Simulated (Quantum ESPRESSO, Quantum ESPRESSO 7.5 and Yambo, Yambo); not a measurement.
**How the form of the self-energy moves the gap of CdTe (F-43m)**

How much does the gap of CdTe (F-43m) depend on the approximation to the self-energy?

Main program and level: Quantum ESPRESSO 7.5 and Yambo 5.3.0; PBE and many-body steps on it, plane waves.

The database entry behind the starting cell differs from later determinations by our own check (an axis about 1.1 % short against later determinations), so it need not match the best structure at ambient conditions.

### Step 1. The starting structure

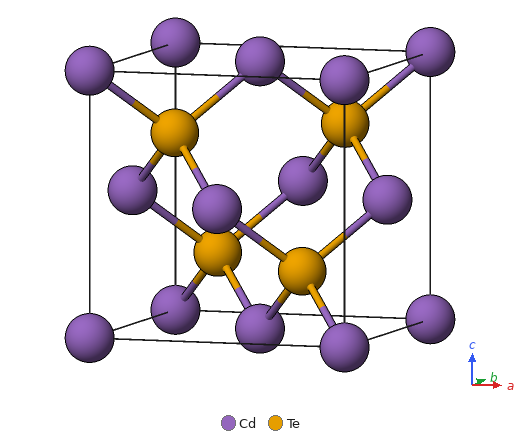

The starting structure, seen slightly off an axis (cadmium purple, tellurium orange). This picture shows the conventional cell, with its axes. Bonds to atoms that aren't drawn are left out. Some periodic images of atoms are drawn too.

Structure file:

```cif
data_structure
_symmetry_space_group_name_H-M 'F-43m'
_symmetry_Int_Tables_number 216
_cell_length_a 6.4100
_cell_length_b 6.4100
_cell_length_c 6.4100
_cell_angle_alpha 90.000
_cell_angle_beta 90.000
_cell_angle_gamma 90.000
_cell_volume 263.37
loop_
_atom_site_label
_atom_site_type_symbol
_atom_site_symmetry_multiplicity
_atom_site_Wyckoff_symbol
_atom_site_fract_x
_atom_site_fract_y
_atom_site_fract_z
_atom_site_occupancy
Cd1 Cd 4 a 0.00000 0.00000 0.00000 1
Te1 Te 4 d 0.25000 0.25000 0.75000 1
```

The cell and positions come from the Crystallography Open Database and are kept as given unless a step says otherwise. Spin-orbit coupling is left out unless a step names it.

### Step 2. Empty states on the mesh, 4×4×4 mesh, 444 bands

This step: Quantum ESPRESSO 7.5; DFT, PBE, plane waves, norm-conserving pseudopotentials.

The sums over transitions need many empty states on a uniform mesh; this step solves for them.

pw.in reads:

```
&control
  calculation = 'nscf'
  prefix = 'x'
  outdir = 'o'
  pseudo_dir = 'pseudo'
/
&system
  ibrav = 0
  nat = 2
  ntyp = 2
  ecutwfc = 94.0
  nbnd = 444
  force_symmorphic = .true.
/
&electrons
  conv_thr = 1e-9
  electron_maxstep = 80
  diago_full_acc = .true.
  diago_thr_init = 5e-6
/
ATOMIC_SPECIES
  Cd 112.41 Cd.upf
  Te 127.6 Te.upf
CELL_PARAMETERS angstrom
  -0.0000000000 3.2050000000 3.2050000000
  3.2050000000 -0.0000000000 3.2050000000
  3.2050000000 3.2050000000 -0.0000000000
ATOMIC_POSITIONS crystal
  Cd 0.0000000000 0.0000000000 0.0000000000
  Te 0.2500000000 0.2500000000 0.2500000000
K_POINTS automatic
  4 4 4 0 0 0
```

On the command line:

```bash
$ OMP_NUM_THREADS=1 mpirun -n 8 pw.x -nk 4 -in pw.in > pw.out
```

The program printed:

```text
Program PWSCF v.7.5 starts

     This program is part of the open-source Quantum ESPRESSO suite
     for quantum simulation of materials; please cite
         "P. Giannozzi et al., J. Phys.:Condens. Matter 21 395502 (2009);
         "P. Giannozzi et al., J. Phys.:Condens. Matter 29 465901 (2017);
         "P. Giannozzi et al., J. Chem. Phys. 152 154105 (2020);
     in publications or presentations arising from this work. More details at

     Atomic positions and unit cell read from directory:
     o/x.save/

     Message from routine setup:
[...]
51.3289  52.1754  52.1754  52.7019  54.1226  54.1226  55.0769  55.3052
     [... 44 further rows ...]
   195.5783 195.5783 196.7237 196.7237 197.4030 197.8168 197.8168 198.3728
   199.0240 199.0240 199.2765 200.2005

          k = 0.3536 0.0000 0.0000 (  6843 PWs)   bands (ev):

     [... further k-points ...]

     highest occupied, lowest unoccupied level (ev):     8.7674    9.6374

     XML data file, pseudopotentials, collected wavefunctions

=------------------------------------------------------------------------------=
   JOB DONE.
=------------------------------------------------------------------------------=
```

Wall time 73 s (8 MPI ranks of Arm Neoverse V1, shared host); peak memory 1.6 GiB.

This step gave:

* gap: 0.8701 eV
* k of the valence top: 0, 0, 0
* k of the conduction bottom: 0, 0, 0
* least direct gap: 0.8701 eV
* k points computed: 8
* lowest point of the top converged band, above the valence top: 187.3421 eV

On this mesh the gap is 0.870 eV.

The density comes from a self-consistent run that is not shown.

### Step 3. Conversion and set-up

This step: Yambo 5.3.0; conversion and set-up on PBE, plane waves, norm-conserving pseudopotentials.

The states are converted to the many-body program's format and the q mesh is built.

On the command line:

```bash
$ (cd o/x.save; p2y > p2y.log; mv SAVE ../..); yambo > setup.log
```

The program printed:

```text
 Yambo, version 5.3.0

 [02] CORE Variables Setup
 =========================

  [02.01] Unit cells
  ==================

  Cell kind             :  FCC
  Atoms in the cell     :  Cd  Te
  number of Cd atoms    :  1
  number of Te atoms    :  1

  List of atomic masses
  Mass of Cd    :  112.4100
  Mass of Te    :  127.6000

  List of atomic coordinates    : [cc]
  Cd1       :  0.000000  0.000000  0.000000  order 1
  Te1       :  3.028286  3.028286  3.028286  order 2

  Alat factors          :  6.056572  6.056572  6.056572 [a.u.]
  Direct lattice volume :  444.3352 [a.u.]
[...]
==========================================

 IBZ Q-points                                      :   8
 BZ  Q-points                                      :   64

 K/Q-points units:
 rlu = crystal or reduced units; cc = cartesian coordinates; iku = interal k-units

 Q [1]          [rlu]:  0.000000  0.000000  0.000000
 Q [2]          [rlu]: -0.91950E-18 -0.91950E-18  0.25000
 Q [3]          [rlu]:  0.18390E-17  0.18390E-17 -0.50000
[...]
Q [7]          [rlu]: -0.18782E-16 -0.50000     -0.50000
 Q [8]          [rlu]:  0.250000 -0.500000 -0.250000

  [03.01] X indexes
  =================

   [03.01.01] Sigma indexes
   ========================

 [06] Game Over & Game summary
```

### Step 4. G0W0, Godby-Needs plasmon pole

Now the one-shot GW correction: screening in the RPA, then the self-energy of the levels asked for.

This step: G0W0 on PBE, plane waves, norm-conserving pseudopotentials.

gw2.in reads:

```
HF_and_locXC
gw0
dyson
ppa
em1d
rim_cut
RandQpts= 1000000
RandGvec= 1 RL
EXXRLvcs= 94 Ry
VXCRLvcs= 376 Ry
Chimod= "HARTREE"
% BndsRnXp
 1 | 194 |
%
NGsBlkXp= 15.5 Ry
% LongDrXp
 1 | 1 | 1 |
%
% GbndRnge
 1 | 194 |
%
DysSolver= "n"
ExtendOut
PPAPntXp= 27.21138 eV
% QPkrange
 1 | 1 | 21 | 24 |
%
```

On the command line:

```bash
$ OMP_NUM_THREADS=1 mpirun -n 8 yambo -F gw2.in -J gw2 -C gw2 > gw2.log
```

The program printed:

```text
 Yambo, version 5.3.0

 [02] CORE Variables Setup
 =========================

  [... cell, symmetries and grids as in the set-up ...]

  [02.05] Energies & Occupations
  ==============================

  [X] === General ===
  [X] Electronic Temperature                        :  0.000000  0.000000 [eV K]
  [X] Bosonic    Temperature                        :  0.000000  0.000000 [eV K]
  [X] Finite Temperature mode                       : no
  [X] El. density                                   :  0.66825E+24 [cm-3]
  [X] Fermi Level                                   :  8.767355 [eV]

  [X] === Gaps and Widths ===
  [X] Conduction Band Min                           :  0.870059 [eV]
  [X] Valence Band Max                              :  0.000000 [eV]
  [X] Filled Bands                                  :  22
  [X] Empty Bands                                   :    23   444
  [X] Direct Gap                                    :  0.870059 [eV]
  [X] Direct Gap localized at k                     :  1
  [X] Indirect Gap                                  :  0.870059 [eV]
  [X] Indirect Gap between kpts                     :  1  1
  [X] Last valence band width                       :  2.333764 [eV]
  [X] 1st conduction band width                     :  3.502416 [eV]

 [03] Transferred momenta grid and indexing
 ==========================================

 IBZ Q-points                                      :   8
 BZ  Q-points                                      :   64

 K/Q-points units:
 rlu = crystal or reduced units; cc = cartesian coordinates; iku = interal k-units

 Q [1]          [rlu]:  0.000000  0.000000  0.000000
 Q [2]          [rlu]: -0.91950E-18 -0.91950E-18  0.25000
 Q [3]          [rlu]:  0.18390E-17  0.18390E-17 -0.50000
 Q [4]          [rlu]:  0.93911E-17  0.25000      0.25000
 Q [5]          [rlu]:  0.54592E-16  0.25000      0.50000
 Q [6]          [rlu]:  0.18390E-17  0.25000     -0.25000
 Q [7]          [rlu]: -0.18782E-16 -0.50000     -0.50000
 Q [8]          [rlu]:  0.250000 -0.500000 -0.250000

 [04] Coloumb potential Random Integration (RIM)
 ===============================================

  [04.01] RIM initialization
  ==========================

  * Diagonal components only detected *

  8 x (sBL volume)        :  0.069781 [a.u.]
  sBZ random points       :  1000000
  Points outside the sBZ  :   7999624
  RL volume               :  0.558250 [a.u.]
  Integrated volume       :  0.558276 [a.u.]

  [04.02] RIM integrals
  =====================

  Gamma point sphere radius             :  0.074679 [a.u.]
  Points outside the sphere             :   799635
  [Int_sBZ(q=0) 1/q^2]*(Vol_sBZ)^(-1/3) =:  7.763403
                                 should be <:  7.795600

  Summary of Coulomb integrals for non-metallic bands |Q|[au] RIM/Bare

  Q [1] 0.100000E-4 0.995870 * Q [2] 0.224607 1.063761
  Q [4] 0.259354 1.062979 * Q [6] 0.366782 1.026387
  Q [5] 0.430090 1.018651 * Q [3] 0.449214 1.016906
  Q [7] 0.518708 1.013309 * Q [8] 0.579933 1.010246

 [WARNING] [Xp] User bands 1-194 break level degeneracy

 [05] Dipoles
 ============

  [05.01] Setup: observables and procedures
  =========================================

 [06] Dynamic Dielectric Matrix (PPA)
 ====================================

 [SLK-Inversion]  Pools        :  2
 [SLK-Inversion]  BLACS grid   :  2  2

 [WR./gw2//ndb.pp]---------------------------------------------------------------
  Brillouin Zone Q/K grids (IBZ/BZ)                :    8   64    8   64
  RL vectors                                       :   8099 [WF]
  Coulomb cutoff potential                         : none
  Electronic Temperature                           :  0.000000 [K]
  Bosonic    Temperature                           :  0.000000 [K]
  PPA    diel. fun.  energies                      : Perdew, Burke & Ernzerhof(X)+Perdew, Burke & Ernzerhof(C)
  wavefunctions                                    : Perdew, Burke & Ernzerhof(X)+Perdew, Burke & Ernzerhof(C)
  Global Gauge                                     : length
  X matrix size                                    :   537
  X band range                                     :    1  194
  X e/h energy range                               : -1.000000 -1.000000 [eV]
  X Time ordering                                  : R
  X Hxc Kernel                                     : HARTREE
  X Drude frequency                                :  0.000000  0.000000
  X poles                                          :  100.0000 [o/o]
  RL vectors in the sum                            :   8099
  [r,Vnl] included                                 : yes
  Field direction                                  :  0.577350E-5  0.577350E-5  0.577350E-5
  BZ energy Double Grid                            : no
  BZ energy DbGd points                            : 0
  BZ Q point size factor                           : -1.000000
  X Optical Averaged directions                    : none

 [07] Local Exchange-Correlation + Non-Local Fock
 ================================================

 [VXC] Plane waves :   54769
 [EXS] Plane waves :   6879

 QP @ state[ 1 ] K range:  1  1
 QP @ state[ 1 ] b range:  21  24

 [xc] Functional : Perdew, Burke & Ernzerhof(X)+Perdew, Burke & Ernzerhof(C)
 [xc] LIBXC used to calculate xc functional
  PP Number of Atomic Species                      :  2
  NLCC RL compoments                               :   54769
  PP Number of Atomic Species                      :  2
  NLCC RL compoments                               :   54769

 [xc] E_xc :  -35.76984 [Ha]
      E_xc :  -71.53968 [Ry]

  Local XC kind (lXC) : Perdew, Burke & Ernzerhof(X)+Perdew, Burke & Ernzerhof(C)
  Non-Local XC kind (nlXC) : Hartree-Fock

  Corrections @ K [1] :  [eV]
 <21|nlXC|21> = -16.53376 -0.10153E-16 <21|lXC|21> = -14.60577  0.37763E-15
 <22|nlXC|22> = -16.53367  0.76431E-17 <22|lXC|22> = -14.60577  0.18879E-15
 <23|nlXC|23> = -8.184635 -0.17450E-17 <23|lXC|23> = -12.06425  0.18881E-15
 <24|nlXC|24> = -6.083525  0.31149E-17 <24|lXC|24> = -10.27494 -0.18877E-15

 [08] Dyson equation: Newton solver
 ==================================

  [08.01] G0W0 (W PPA)
  ====================

  [  GW  ] Bands range     :    1  194
  [GW/PPA] G damping       :  0.100000 [eV]

  QP @ state[ 1 ] K range:  1  1
  QP @ state[ 1 ] b range:  21  24

   Sc/G bands                                       :    1  194
   Sc/G damping                                     :  0.100000 ev
   Sc bands terminator                              : no
   Sx RL components                                 :   6879

   QP @ state[ 1 ] K range                          :  1  1
   QP @ state[ 1 ] b range                          :  21  24
   GF energies kind                                 : Perdew, Burke & Ernzerhof(X)+Perdew, Burke & Ernzerhof(C)
   GF WF`s kind                                     : Perdew, Burke & Ernzerhof(X)+Perdew, Burke & Ernzerhof(C)
   Xs energies kind                                 : Perdew, Burke & Ernzerhof(X)+Perdew, Burke & Ernzerhof(C)
   Xs WF`s kind                                     : Perdew, Burke & Ernzerhof(X)+Perdew, Burke & Ernzerhof(C)

 [11] Game Over & Game summary
```

Numbers from this step:

```
G0W0 gap on the points computed              : 1.676 eV
starting gap on the mesh                     : 0.8701 eV
k of the valence top                         : 0, 0, 0
k of the conduction bottom                   : 0, 0, 0
least direct G0W0 gap on the computed points : 1.676 eV
Z at the valence top                         : 0.8013
Z at the conduction bottom                   : 0.8127
```

The gap on the mesh goes from 0.87 eV to 1.68 eV, a correction of +0.81 eV.

[end of part 1 of 2]

[Paths, hosts, dates, memory and timing lines, banners, echoed tables and standing remarks are left out of the program output.]

[Logs are printed without paths, hosts, clocks, repeated set-up lines and the standing remarks that a program may print on its own settings, such as how far it seeks lower states.]

[Runs of the session that timed out or met a known fault of the program may be left out.]

[Hosts, paths, dates, database ids (printed as entryN), source tags and the programs' standing remarks are cut or masked in the printed files.]
